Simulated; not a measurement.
# Where the states of TiO₂ lie

TiO₂ in the trigonal space group R3̄m; a = 2.995 Å and c = 20.945 Å. Computed with LDA (a plane-wave cutoff of 420 eV and 10 × 10 × 10 k-points); the density of states was taken on 16 × 16 × 16 k-points. Zero is the top of the valence band.

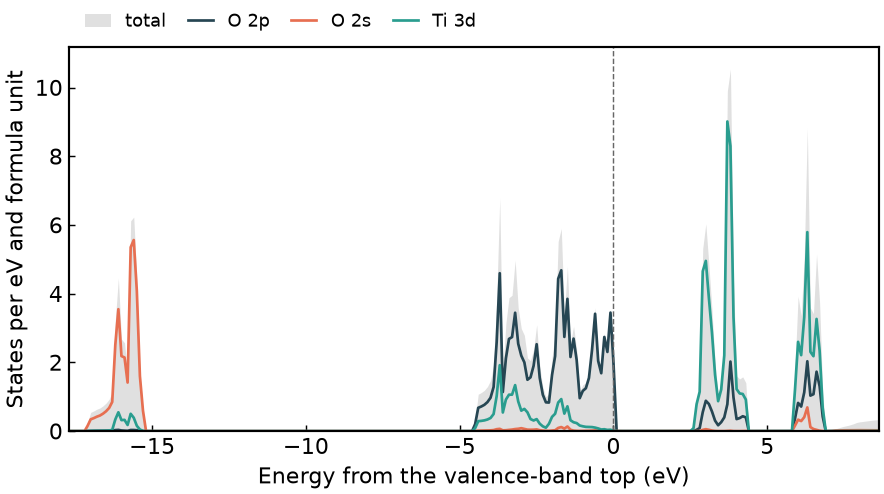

At the top of the valence band, within 1 eV of its edge, the states are nearly all O 2p (95 %). Above the gap of 2.6 eV, the first 1.5 eV of empty states are mainly Ti 3d (83 %) with O 2p (15 %). The tallest filled peak in the plot stands near −3.7 eV and is mostly O 2p (68 %) with Ti 3d (28 %). Two groups of filled states stand apart in the plot, 10.8 eV from each other: 12 electrons per formula unit between −4.5 and 0.0 eV (O 2p leads) and 4 electrons per formula unit between −17.1 and −15.3 eV (O 2s leads).

LDA as a rule gives too small a gap. This is not the usual form of TiO₂, which has the space group P4₂/mnm.

Run time: 4.7 s on 4 threads of Intel Xeon Platinum 8488C (Sapphire Rapids), shared host (SCF, fields at the nuclei and DOS, LDA, TiO2, 3 atoms, k-mesh 10×10×10, cutoff 420 eV, dense mesh 16×16×16).
